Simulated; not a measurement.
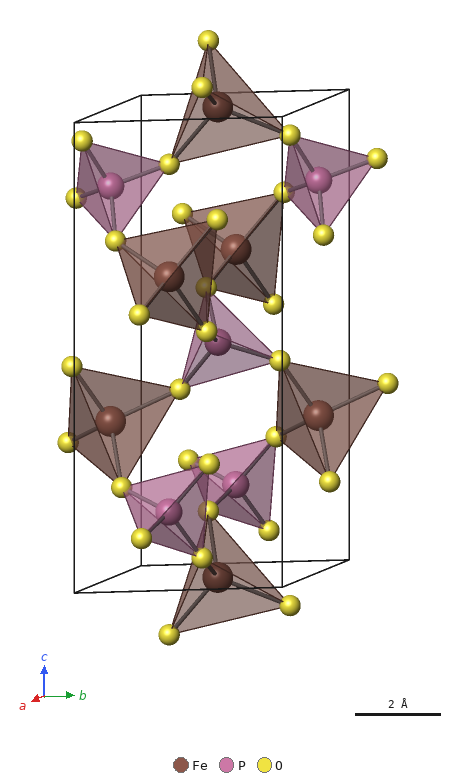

Fig. 1: The input geometry (polyhedral view of the cell of the calculation, seen slightly off an axis; polyhedra are completed across the faces of the cell).

## Run report: FePO$_{4}$, field-gradient calculation (part 1 of 2)

- system: FePO$_{4}$ (P3₁21, 18 atoms in the cell)
- method: DFT, PBE, plane waves, PAW, spin-polarised

The structure derives from an entry of the Crystallography Open Database. Figures and captions count atoms from 1; the log counts them from 0 in places.

Input file:
```yaml
crystal:
  lattice:
    - [5.021, 0.0, 0.0]
    - [-2.5105, 4.3483135524, 0.0]
    - [0.0, 0.0, 11.229]
  atoms:
    - { symbol: Fe, position: [0.4566, 0.0, 0.3333333333], spin: 5.0 }
    - { symbol: Fe, position: [0.0, 0.4566, 0.6666666667], spin: 5.0 }
    - { symbol: Fe, position: [0.5434, 0.5434, 0.0], spin: 5.0 }
    - { symbol: P, position: [0.455, 0.0, 0.8333333333] }
    - { symbol: P, position: [0.0, 0.455, 0.1666666667] }
    - { symbol: P, position: [0.545, 0.545, 0.5] }
    - { symbol: O, position: [0.416, 0.32, 0.3953] }
    - { symbol: O, position: [0.68, 0.096, 0.7286333333] }
    - { symbol: O, position: [0.904, 0.584, 0.0619666667] }
    - { symbol: O, position: [0.32, 0.416, 0.6047] }
    - { symbol: O, position: [0.096, 0.68, 0.2713666667] }
    - { symbol: O, position: [0.584, 0.904, 0.9380333333] }
    - { symbol: O, position: [0.409, 0.2662, 0.8737] }
    - { symbol: O, position: [0.7338, 0.1428, 0.2070333333] }
    - { symbol: O, position: [0.8572, 0.591, 0.5403666667] }
    - { symbol: O, position: [0.2662, 0.409, 0.1263] }
    - { symbol: O, position: [0.1428, 0.7338, 0.7929666667] }
    - { symbol: O, position: [0.591, 0.8572, 0.4596333333] }
magnetization:
  spin_polarized: true
kpoints:
  mp_grid: { grid: [6, 6, 2] }
scf:
  occupations: { method: fermi_dirac, width: 0.02 }
  mixing: { algorithm: anderson, beta: 0.7, ndim: 2 }
hamiltonian:
  xc: pbe
  pseudopotentials: { kind: paw }
output:
  forces: true
  stress: true
  populations: true
  efg:
    quadrupole_moments_barn: { Fe: 0.16, O: -0.02558 }
    contact_densities: true
accuracy: medium
```

Launched with:
```bash
dft run input.yaml --threads 4 --pin off --max-ram 10240MiB --backend cpu --events-out ev --progress --plain --runs-dir out
```

The program's output:
```
Warning: where an SCF of this run starts from atoms to list the orders of its open shells, Fe (sites 0, 1, 2, from 0) starts with 4.00 μB on its 3d shell, in the place of the 5.00 μB that the deck gives it: its open shells can hold no more by Hund's first rule. To start from spheres of the given moment, type scf.initial_density.shell_occupations: []
Engine: dft, x86_64-unknown-linux-gnu
Pseudopotentials: kind: paw
Pseudopotential: Fe, paw, valence charge 16, recommended cutoff 420 eV (normal), Fe.paw
Pseudopotential: P, paw, valence charge 5, recommended cutoff 420 eV (normal), P.paw
Pseudopotential: O, paw, valence charge 6, recommended cutoff 420 eV (normal), O.paw
Functional definition: PBE
  parameter kappa = 0.804
  parameter beta = 0.06672455060314922
  exchange = pbe_x(kappa = kappa, mu = beta*pi^2/3)
  correlation = pbe_c(beta = beta)
Crystal: 18 atoms, lattice volume = 245.161 Å³
Basis set: ecut = 420 eV, 4891 PW (Γ), exchange–correlation on 72×72×160 points (8 copies of the dense FFT grid, shifted against one another)
Bands: 93, of which v1, the nominal top of the filled ones, is band 68 counted from 1 (67 counted from 0)
Symmetry: 6 space group operations
Space group: P3121 (ITA 152), of the structure as read, at distance tolerance 6.3e-5 Å
Magnetic group: BNS 152.33 (UNI 1263), of the structure as read, at distance tolerance 6.3e-5 Å
k-points: 14 of 72 (time reversal used)
Non-local potential: Fe, projectors of the file, l = 0: 3, l = 1: 2, l = 2: 3, l = 3: 1
Non-local potential: P, projectors of the file, l = 0: 2, l = 1: 2, l = 2: 2
Non-local potential: O, projectors of the file, l = 0: 2, l = 1: 2, l = 2: 1
PAW form: soft (Blöchl's): semilocal exchange-correlation on the pseudo side does not see the compensation charge
PAW one-centre angular grid: Fe, 590 points (default); XC on 64 Gauss nodes
PAW one-centre angular grid: P, 110 points (default); XC on 64 Gauss nodes
PAW one-centre angular grid: O, 110 points (default); XC on 64 Gauss nodes
Initial density: superposition of atomic densities (chi_scale 0.1, normalization cell, long waves kept (reshape's long-wave potential 0.05 eV rms))
Starting moments: Σ|m| = 15 μB on 3 of 18 sites
Initial wavefunctions: pseudopotential atomic-orbital guess
Functional: x = pbe(κ = 0.804, μ = 0.2195149727645171), c = pbe(β = 0.06672455060314922)
SCF iter   1: F=—  HF=-22525.558015 eV  |F-HF|=—  |Δ(HF+E_count)|=         —  Δρ=8.46e-2 (↑8.46e-2 ↓3.45e-2)  dr2=2.60e1  dr2_m=3.28e0  M=15.000 μB ∫|m|=15.001 μB  β_m=1.00  ethr=3.10e-3  ⟨swp⟩=7.4  Hψ=11567  notcnv=0  defer=74
Mixer restart at iter 1: flushing history
preconditioner: auto → Resta (q_TF=auto, 2.470 Å⁻¹)  ε∞=3.9  [insulator: Δε(μ)=0.917 eV  Ē_g=14.615 eV  σ=0.020 eV  W_gap=1.00  n_scr=50 (ndim 2)  ℏωp=25.0 eV  f_vac=0.100  D(μ)=0.00/eV (n_scr^D=0)  ε∞_Penn≈3.9]
spin=Collinear: Resta preconditioning applied to the charge; magnetization (m = ρ↑ − ρ↓) channel mixes plain (no charge-response kernel on spin).
SCF iter   2: F=—  HF=-22521.439859 eV  |F-HF|=—  |Δ(HF+E_count)|=    4.12e0  Δρ=2.89e-2 (↑2.89e-2 ↓2.27e-2)  dr2=2.19e0  dr2_m=1.65e-1  M=15.000 μB ∫|m|=15.016 μB  β_m=1.00  ethr=3.10e-3  ⟨swp⟩=4.0  Hψ=5765  notcnv=0  defer=422  κ⁻¹=1.0e0(r=1)
SCF iter   3: F=—  HF=-22520.610287 eV  |F-HF|=—  |Δ(HF+E_count)|=   8.30e-1  Δρ=7.22e-3 (↑7.22e-3 ↓6.67e-3)  dr2=5.42e-1  dr2_m=5.20e-3  M=15.000 μB ∫|m|=15.025 μB  β_m=1.00  ethr=1.62e-3  ⟨swp⟩=2.6  Hψ=5330  notcnv=0  defer=426  κ⁻¹=1.0e0(r=1)
SCF iter   4: F=—  HF=-22520.590481 eV  |F-HF|=—  |Δ(HF+E_count)|=   1.98e-2  Δρ=4.55e-3 (↑4.55e-3 ↓3.85e-3)  dr2=1.12e-1  dr2_m=9.69e-4  M=15.000 μB ∫|m|=15.029 μB  β_m=1.00  ethr=4.02e-4  ⟨swp⟩=3.0  Hψ=4690  notcnv=0  defer=426  κ⁻¹=1.0e0(r=1)
SCF iter   5: F=—  HF=-22520.609814 eV  |F-HF|=—  |Δ(HF+E_count)|=         —  Δρ=1.72e-3 (↑1.72e-3 ↓1.42e-3)  dr2=2.54e-2  dr2_m=7.31e-4  M=15.000 μB ∫|m|=15.030 μB  β_m=1.00  ethr=8.27e-5  ⟨swp⟩=2.9  Hψ=5063  notcnv=0  defer=426  κ⁻¹=1.0e0(r=1)
SCF iter   6: F=—  HF=-22520.614218 eV  |F-HF|=—  |Δ(HF+E_count)|=   4.40e-3  Δρ=1.00e-3 (↑5.36e-4 ↓1.00e-3)  dr2=5.92e-3  dr2_m=2.09e-4  M=15.000 μB ∫|m|=15.030 μB  β_m=1.00  ethr=1.88e-5  ⟨swp⟩=2.6  Hψ=4417  notcnv=0  defer=426  κ⁻¹=1.0e0(r=1)
SCF iter   7: F=—  HF=-22520.617118 eV  |F-HF|=—  |Δ(HF+E_count)|=   2.90e-3  Δρ=4.13e-4 (↑3.71e-4 ↓4.13e-4)  dr2=1.32e-3  dr2_m=7.19e-5  M=15.000 μB ∫|m|=15.030 μB  β_m=1.00  ethr=4.38e-6  ⟨swp⟩=3.1  Hψ=4267  notcnv=0  defer=422  κ⁻¹=1.0e0(r=1)
SCF iter   8: F=—  HF=-22520.618694 eV  |F-HF|=—  |Δ(HF+E_count)|=   1.58e-3  Δρ=2.12e-4 (↑1.74e-4 ↓2.12e-4)  dr2=4.31e-4  dr2_m=3.15e-6  M=15.000 μB ∫|m|=15.030 μB  β_m=1.00  ethr=9.75e-7  ⟨swp⟩=2.0  Hψ=3753  notcnv=0  defer=422  κ⁻¹=1.0e0(r=1)
SCF iter   9: F=—  HF=-22520.619156 eV  |F-HF|=—  |Δ(HF+E_count)|=   4.62e-4  Δρ=1.68e-4 (↑1.68e-4 ↓1.03e-4)  dr2=1.03e-4  dr2_m=4.25e-6  M=15.000 μB ∫|m|=15.029 μB  β_m=1.00  ethr=3.19e-7  ⟨swp⟩=2.2  Hψ=4753  notcnv=0  defer=422  κ⁻¹=1.0e0(r=1)
SCF iter  10: F=—  HF=-22520.619146 eV  |F-HF|=—  |Δ(HF+E_count)|=   9.34e-6  Δρ=5.48e-5 (↑5.48e-5 ↓5.36e-5)  dr2=3.13e-5  dr2_m=2.61e-7  M=15.000 μB ∫|m|=15.029 μB  β_m=1.00  ethr=7.59e-8  ⟨swp⟩=2.5  Hψ=4715  notcnv=0  defer=422  κ⁻¹=1.0e0(r=1)
SCF iter  11: F=—  HF=-22520.619178 eV  |F-HF|=—  |Δ(HF+E_count)|=   3.21e-5  Δρ=2.33e-5 (↑2.26e-5 ↓2.33e-5)  dr2=7.64e-6  dr2_m=8.97e-8  M=15.000 μB ∫|m|=15.029 μB  β_m=1.00  ethr=2.32e-8  ⟨swp⟩=2.4  Hψ=4046  notcnv=0  defer=422  κ⁻¹=1.0e0(r=1)
SCF iter  12: F=—  HF=-22520.619192 eV  |F-HF|=—  |Δ(HF+E_count)|=   1.37e-5  Δρ=1.53e-5 (↑1.53e-5 ↓1.19e-5)  dr2=2.05e-6  dr2_m=2.59e-8  M=15.000 μB ∫|m|=15.029 μB  β_m=1.00  ethr=5.66e-9  ⟨swp⟩=2.0  Hψ=3589  notcnv=0  defer=422  κ⁻¹=1.0e0(r=1)
SCF iter  13: F=—  HF=-22520.619195 eV  |F-HF|=—  |Δ(HF+E_count)|=   3.27e-6  Δρ=1.21e-5 (↑1.21e-5 ↓7.36e-6)  dr2=6.15e-7  dr2_m=2.22e-8  M=15.000 μB ∫|m|=15.029 μB  β_m=1.00  ethr=1.52e-9  ⟨swp⟩=2.4  Hψ=4502  notcnv=0  defer=422  κ⁻¹=1.0e0(r=1)
SCF iter  14: F=—  HF=-22520.619195 eV  |F-HF|=—  |Δ(HF+E_count)|=   1.98e-7  Δρ=4.07e-6 (↑4.07e-6 ↓2.97e-6)  dr2=1.38e-7  dr2_m=1.88e-9  M=15.000 μB ∫|m|=15.029 μB  β_m=1.00  ethr=4.55e-10  ⟨swp⟩=2.5  Hψ=4497  notcnv=0  defer=422  κ⁻¹=1.0e0(r=1)
SCF iter  15: F=-22520.619195 eV  HF=-22520.619195 eV  |F-HF|=8.05e-8  |Δ(HF+E_count)|=   1.55e-7  Δρ=1.45e-6 (↑1.45e-6 ↓1.44e-6)  dr2=3.92e-8  dr2_m=4.57e-12  M=15.000 μB ∫|m|=15.029 μB  ethr=7.41e-11  ⟨swp⟩=13.6  Hψ=15271  notcnv=0
SCF 1 converged in 15 iterations: F = -22520.619195 eV  dr2 = 3.92e-8
  greatest PAW one-centre occupation: 1.003 electrons in one spin orbital (limit 2), on the Fe atom at site 1 (counted from 0), in its partial waves of l = 1
```

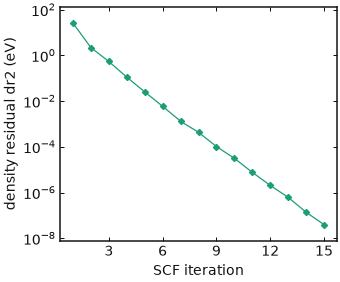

Fig. 2: Convergence of the self-consistent field: density residual dr2 against the SCF iteration. The residual falls at every step.

```
WARN: an SCF from ferrimagnetic starting moments (5.00, -5.00, 5.00, 0.00, 0.00, 0.00, 0.00, 0.00, 0.00, 0.00, 0.00, 0.00, 0.00, 0.00, 0.00, 0.00, 0.00, 0.00 Bohr magnetons, atom by atom) was not made, by what the run has read of turns of its moments that order reads lower: the deck asks for what bars it, or types moments that do (magnetization.spin_polarized, in the input reference, names some of the keys), or the run goes by scf.lower_state_search: light, the default, which as a rule tries one only behind a close that has lost an order of both signs, or on which an open d or half-filled 4f shell of a PAW file has lost a moment that was set nearer to Hund's than to what is left; or, under a Hubbard U, one that names an f shell that the input leaves bare beside given moments, or a larger moment for a shell of low spin that is given one. standard, with a start from the atoms, tries one behind each close (in a relaxation, ahead of its steps or at their end). To set out from that order, type those moments (crystal.atoms[].spin; where shells were raised to Hund's moment, beside crystal.symmetry.detect: false) under scf.lower_state_search: light. The bands of the close that named these starting moments, or of the one ahead of a search that led to it (under cold or Methfessel-Paxton smearing those of the Gaussian ahead of it) read a cost of -88.69 meV for the turn to them, carried on from a small turn (-88.69 by the pairs of d shells alone)
this state was not tested for a lower state beside it, because the mixer in use, unlike msr1, does not test its closes by its own steps (another_mixer; see scf.mixing.algorithm and scf.lower_state_search)
SCF converged after 15 iterations
Magnetization: 15.0000 μB (75.0000 up, 60.0000 down)
Absolute magnetization: 15.0294 μB (∫|ρ↑−ρ↓|, with the PAW one-centre terms)
Spin contamination: 0.0135 ħ² per cell (⟨S²⟩ above its minimum at these occupations)
Per-site moments (μB) at R_I (Å): [(3.610883653546298, 0.7644961347429855), (3.6108836535462956, 0.7644961347429856), (3.6108836535462974, 0.7644961347429858), (0.018862069488344606, 0.6318508032861261), (0.018862069488344693, 0.6318508032861261), (0.018862069488344714, 0.6318508032861263), (0.1525670972649045, 0.6318508032861263), (0.15256709726490394, 0.6318508032861261), (0.15256709726490436, 0.6318508032861261), (0.15256709726490503, 0.6318508032861263), (0.152567097264905, 0.6318508032861265), (0.15256709726490345, 0.6318508032861265), (0.1540923553434774, 0.6328865666711337), (0.15409235534347748, 0.6328865666711335), (0.15409235534347765, 0.6328865666711333), (0.1540923553434775, 0.6328865666711335), (0.1540923553434774, 0.6328865666711335), (0.1540923553434776, 0.6328865666711333)]
Free energy (F): -22520.619195 eV
Harris-Foulkes:  -22520.619195 eV  (|F-HF|=8.05e-8)
Internal energy: -22520.619195 eV  (E = F + TS)
E sigma→0 (E₀):  -22520.619195 eV
Fermi energy:    4.745104 eV
--- Per-component energies (eV) ---
  E_band       = -1739.809385
  E_kinetic    = 3370.536652
  E_local      = -16545.696441  (includes V_loc(G=0)·N_el)
  E_nonlocal   = 1347.395109
  E_hartree    = 6599.194781
  E_xc         = -1417.994734
  E_vxc        = -1759.335816  (∫ρ·V_xc dr)
  E_paw        = -7711.477761  (= ΣΔE_a)
  E_vpaw       = -1351.119134  (= ΣTr[D̂ρ^β])
  E_aug_tail   = 0.032418  (compensation charges beyond the density's cutoff)
  E_ewald      = -8162.609220
  E_smearing   = -0.000000  (= −TS)
  E_closure    = -0.000000  (closes the sum)
  Σ components = -22520.619195   (vs F -22520.619195, Δ=0.00e0)
--- Forces (eV/Å), atoms counted from 1 ---
  atom   1  Fe    -0.06687667    -0.00000000    -0.00000000
  atom   2  Fe     0.03343834    -0.05791690     0.00000000
  atom   3  Fe     0.03343834     0.05791690    -0.00000000
  atom   4  P     -0.16826477    -0.00000000    -0.00000000
  atom   5  P      0.08413239    -0.14572157     0.00000000
  atom   6  P      0.08413239     0.14572157    -0.00000000
  atom   7  O     -0.18729836    -0.33765011    -0.51736272
  atom   8  O      0.38606275     0.00661992    -0.51736272
  atom   9  O     -0.19876439     0.33103019    -0.51736272
  atom  10  O     -0.19876439    -0.33103019     0.51736272
  atom  11  O     -0.18729836     0.33765011     0.51736272
  atom  12  O      0.38606275    -0.00661992     0.51736272
  atom  13  O     -0.39292934     0.27586049    -0.02818590
  atom  14  O     -0.04243752    -0.47821704    -0.02818590
  atom  15  O      0.43536686     0.20235654    -0.02818590
  atom  16  O      0.43536686    -0.20235654     0.02818590
  atom  17  O     -0.39292934    -0.27586049     0.02818590
  atom  18  O     -0.04243752     0.47821704     0.02818590
  max |Σ_I F_I| component: 1.11e-16 eV/Å
--- Stress (GPa, compression-positive) ---
        6.254083      -0.000000       0.000000
        0.000000       6.254083       0.000000
        0.000000       0.000000       6.857653
  P = ⅓ Tr σ = 6.4553 GPa (64.553 kbar)
```

Cost: a run of the calculation behind this (18 atoms in its input) took 39 s of wall time on 4 threads of Intel Xeon Platinum 8488C (Sapphire Rapids), with a peak memory of 1.1 GiB. The host was shared, and the program was a development build.
